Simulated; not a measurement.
# Atomic motion in the optical modes of WP₂

WP₂ (space group Cmc2₁, No. 36). The arrows show how the atoms move in two of the vibrations at the zone centre; half a period later all arrows turn round. Modes computed with PBEsol by linear response, at the computed lattice constants.

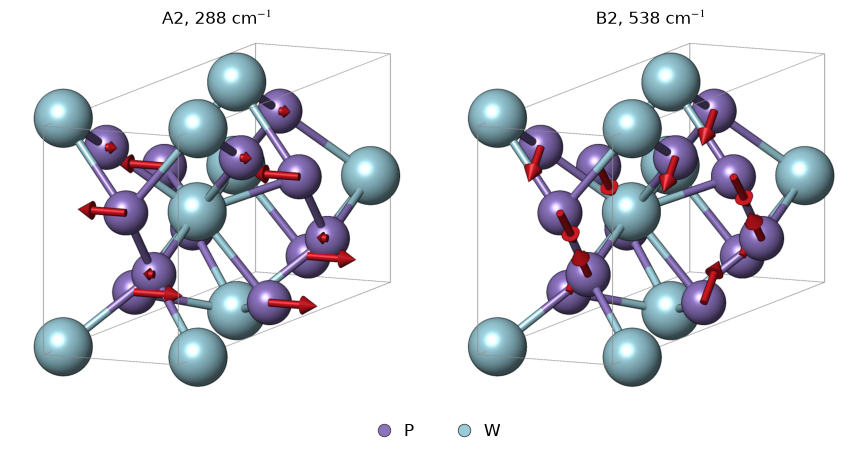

- The A2 mode at 288 cm⁻¹: the W atoms stay at rest and the P atoms move.
- The B2 mode at 538 cm⁻¹: P has 100 % of the kinetic energy.

The run (DFPT phonons, PBEsol, P2W, 6 atoms, k-mesh 12×12×8, cutoff 420 eV) took 8.7 s on 1 × NVIDIA GB200 (shared by up to 2 runs) with 16 threads of Arm Neoverse V2, shared host.
